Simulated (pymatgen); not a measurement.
# Reading strain from powder lines: Li₃As

Li₃As, trigonal, space group P3̄c1 (No. 165), a = 7.499 Å and c = 7.465 Å (computed by DFT). Kinematic patterns for Cu Kα radiation (1.5418 Å), computed for this cell and for copies with all axes scaled by −2.0 % and −1.0 %.

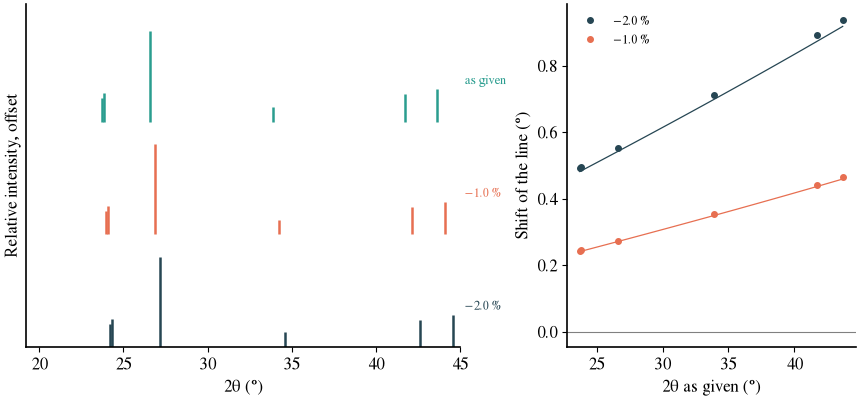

When every axis shrinks by 2.0 %, (110) at 23.73° moves by 0.49° and (113) at 43.66° by 0.94°. Differentiating Bragg's law gives Δ(2θ) = −2 tan θ · Δd/d (the curves on the right), so the same strain shifts lines at high angles most. That's why lattice constants are best taken from them. The run says nothing on whether this crystal structure is the stable one.

Measured cost of the runs behind these results (pymatgen, X-ray powder pattern, Li3As): 3 runs, 1.3 to 1.4 s each, on 1 thread of Arm Neoverse V2, shared host.
